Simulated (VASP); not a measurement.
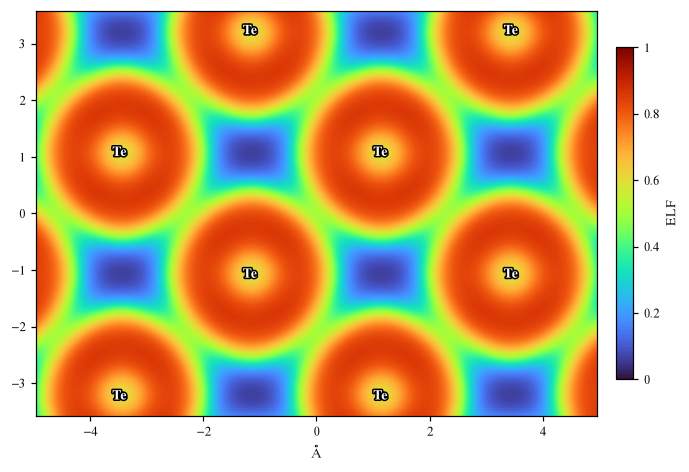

Figure. Te. Electron localisation function on the (101) plane of the conventional cell.

Space group R-3m; a structure from a database of computed crystals, not necessarily the ambient phase; computed pressure about 3 GPa in this cell.

Theory: VASP 6.6.1, Kohn-Sham DFT of a periodic cell, PBE, VASP PAW PBE potentials, recommended.

### Read the bonding off the picture.

The section cuts through Te sites.
Te–Te (3.15 Å): the ELF is about 0.50 at the midpoint.

The PBE single point behind this took 4.2 s on one MPI rank of Intel Xeon 6975P-C (Granite Rapids). Launch command: `mpirun -np 1 vasp_std > vasp.out`. The host was shared, so the time is rough.
